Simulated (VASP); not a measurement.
# Electron bands of GeSb₄Te₇

GeSb₄Te₇ in the trigonal space group P3̄m1; a = 4.272 Å and c = 24.170 Å. The bands below were calculated in VASP with the r²SCAN functional (6 × 6 × 1 k-points). Dots are the computed points. Zero is the top of the valence band.

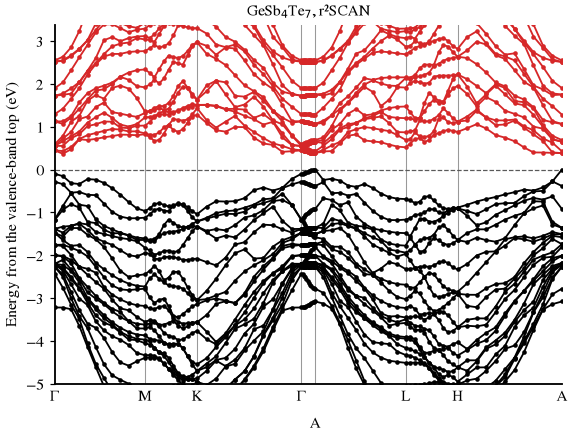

## Read from the plot

1. Where on the path does the valence band peak?
2. Where is the bottom of the conduction band?
3. Is the gap on this path direct, and how large is it?

## Answers

1. At A.
2. Between Γ and M (about 9 % of the way from Γ).
3. Indirect, 0.37 eV; the smallest vertical gap is 0.39 eV.

The run leaves out spin–orbit coupling, which for Te and Sb splits and shifts bands noticeably.

Cost of the run (VASP, SCF and bands, r2SCAN+rVV10, GeSb4Te7, 12 atoms, k-mesh 6×6×1, cutoff 410 eV): 9.7 min of wall time on 8 MPI ranks of AMD EPYC 7R43 (Zen 3), shared host.
